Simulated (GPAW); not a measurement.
System: Mo, space group Im-3m (No. 229).

Starting cell:
```
Mo
1.0
    -1.58381    1.58381    1.58381
     1.58381   -1.58381    1.58381
     1.58381    1.58381   -1.58381
Mo
1
Cartesian
  0.0000 0.0000 0.0000
```

Computed with GPAW 26.7.0: PAW DFT in plane waves, on a grid or in atomic orbitals, no spin polarisation; energies at scaled volumes of the given cell, shape and fractions fixed, counted from the fit's minimum, third-order Birch-Murnaghan fit. Level: LDA.

- k mesh: 9×9×9
- occupations: Fermi–Dirac
- smearing width: 0.05 eV
- potentials: GPAW PAW data sets (gpaw data 1.2.1)
- wave cutoff: 600 eV
- program settings: basis pw

Describe the result: the energy and pressure against volume. The volume takes the values 14.94, 15.26, 15.57, 15.89, 16.21, 16.53, 16.85 Å³/atom.

A third-order Birch–Murnaghan fit gives V0 = 15.00 Å³/atom, B0 = 296 GPa and B′ = 4.4. The energy rises from 0 meV/atom at volume 14.94 Å³/atom to 170 meV/atom at 16.85 Å³/atom. The pressure falls from 1.02 GPa at volume 14.94 Å³/atom to −26.72 GPa at 16.85 Å³/atom, and changes sign near 14.99 Å³/atom.

| volume (Å³/atom) | energy (meV/atom) | pressure (GPa) |
| --- | --- | --- |
| 14.94 | 0 | 1.02 |
| 15.26 | 4 | −5.00 |
| 15.57 | 19 | −10.39 |
| 15.89 | 44 | −15.20 |
| 16.21 | 79 | −19.49 |
| 16.53 | 121 | −23.32 |
| 16.85 | 170 | −26.72 |

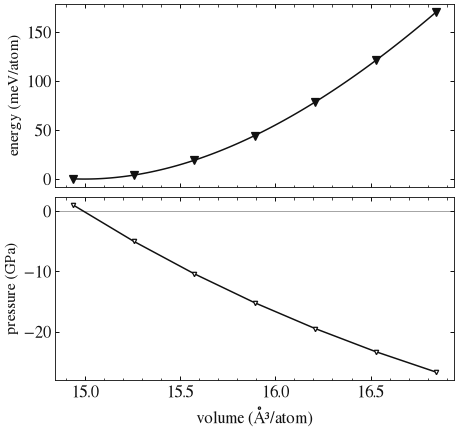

Keep in mind: the fit and the printed pressures don't fully agree, or the minimum lies near the end of the range.

Timing: the LDA equation of state behind this took 14 s of wall time on one thread of AMD EPYC 9R45 (Zen 5). The host was shared, so the time is rough.
